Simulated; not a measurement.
C₇H₁₀Ge: single-point calculation

The run: single-point calculation of C₇H₁₀Ge. Method and program: RKS CAM-B3LYP-D4/def2-TZVP.

The geometry comes from this level: PBE0-D4/def2-SVP.

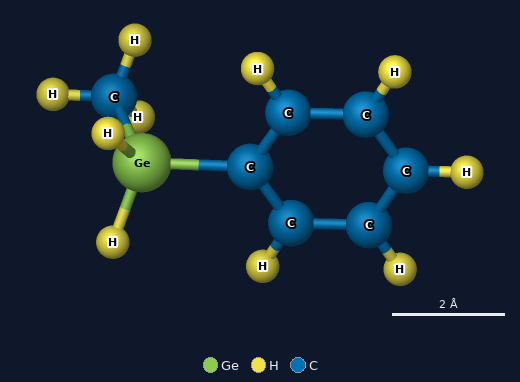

*The input geometry (ball-and-stick view, seen at a tilt). Sticks mark near contacts.*

Key numbers:

| quantity | value |
| --- | --- |
| outcome | converged |
| total energy | −63942.3384 eV |
| mean-field energy | −63941.9005 eV |
| dispersion energy | −0.4379 eV |
| SCF solution under orbital rotations | stable |
| HOMO | −8.41 eV |
| LUMO | 0.57 eV |
| hardware | 2 CPU threads and a GPU, shared host |
| wall time | 11 s (CPU time 4.4 s; the host was busy) |
| peak memory | 0.84 GiB |

The input:
```yaml
crystal:
  periodic: [false, false, false]
  atoms:
    - {symbol: Ge, position_ang: [1.159967, 1.415343, 0.825219]}
    - {symbol: H, position_ang: [1.160592, 1.409507, 2.368914]}
    - {symbol: H, position_ang: [2.616923, 1.429141, 0.314513]}
    - {symbol: C, position_ang: [0.216069, 2.993997, 0.165607]}
    - {symbol: H, position_ang: [0.701485, 3.915623, 0.518844]}
    - {symbol: H, position_ang: [-0.825587, 2.985596, 0.518442]}
    - {symbol: H, position_ang: [0.210383, 2.998129, -0.934279]}
    - {symbol: C, position_ang: [0.285658, -0.210490, 0.199158]}
    - {symbol: C, position_ang: [0.580594, -0.742684, -1.063641]}
    - {symbol: C, position_ang: [-0.068949, -1.885514, -1.528324]}
    - {symbol: C, position_ang: [-1.024230, -2.516595, -0.732566]}
    - {symbol: C, position_ang: [-1.325017, -2.002933, 0.528070]}
    - {symbol: C, position_ang: [-0.673263, -0.859499, 0.988827]}
    - {symbol: H, position_ang: [1.331592, -0.261001, -1.697791]}
    - {symbol: H, position_ang: [0.172858, -2.287388, -2.515825]}
    - {symbol: H, position_ang: [-1.532690, -3.414110, -1.094148]}
    - {symbol: H, position_ang: [-2.070608, -2.497164, 1.156525]}
    - {symbol: H, position_ang: [-0.915775, -0.469967, 1.982443]}
basis:
  gaussian: {orbitals: def2-TZVP, initial_orbitals: start.molden}
hamiltonian: {xc: {name: CAM-B3LYP}, dispersion: d4}
scf: {omitted_lower_state_checks: [starts]}
output: {orbitals: {seedname: orbitals}}
```

Launch command:
```bash
dft run in.yaml --threads 2 --pin off --events-out ev --progress --plain --max-ram 32768MiB --backend cuda --devices 0, --max-vram 18GiB
```

What the program printed:
```
Functional definition: CAM-B3LYP
  name "CAM-B3LYP"
  cite "Yanai, Tew & Handy, Chem. Phys. Lett. 393, 51 (2004) doi:10.1016/j.cplett.2004.06.011"
  cite "Iikura, Tsuneda, Yanai & Hirao, J. Chem. Phys. 115, 3540 (2001) doi:10.1063/1.1383587"
  cite "Becke, Phys. Rev. A 38, 3098 (1988) doi:10.1103/PhysRevA.38.3098"
  cite "Lee, Yang & Parr, Phys. Rev. B 37, 785 (1988) doi:10.1103/PhysRevB.37.785"
  cite "Vosko, Wilk & Nusair, Can. J. Phys. 58, 1200 (1980) doi:10.1139/p80-159"
  parameter alpha = 0.19
  parameter beta = 0.46
  parameter omega = 0.33/bohr
  parameter ac = 0.81
  # Exact exchange under (alpha + beta erf(omega r))/r, Becke's under what is left of 1/r.
  exchange = (1 - alpha - beta)*b88_x + beta*b88_x_sr(omega) + alpha*exact_x + beta*exact_x_lr(omega)
  correlation = (1 - ac)*vwn5_c + ac*lyp_c
these checks for a lower state are left out or cut short: starts
2089 factors; their error is unknown
563 factors; integrals over basis functions are off by at most 1.2e-5 eV
mean field evaluation 1: about -63941.5967 eV, gradient 8.8e0 eV
mean field evaluation 2: about -63941.7328 eV, gradient 1.1e-1 eV
mean field evaluation 4: about -63941.9003 eV, gradient 5.3e-4 eV
mean field -63941.90030909 eV, -2349.8214949822 hartree, gradient 1.6e-5 eV, S^2 0.000000; 0 other end points of the search recorded, 0 dependent functions left out
reference -63941.90047995 eV, -2349.8215012615 hartree; 42, 42 occupied and 283, 283 virtual orbitals, 2089 factors
Total energy: -63942.33835014 eV, -2349.8375926939 hartree
Checks for a lower state left out: starts
```

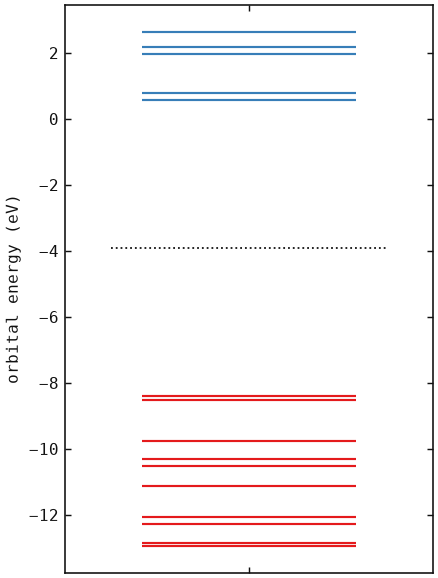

*Orbital energies near the frontier; the dotted line parts filled from empty levels, and levels within 0.02 eV of each other stand side by side.*

Highest filled −8.41 eV, lowest empty 0.57 eV, 8.98 eV apart.

Hardware: one NVIDIA H100 GPU, with 2 threads of AMD EPYC 7R13. The machine and GPU were shared, and the program was a development build.
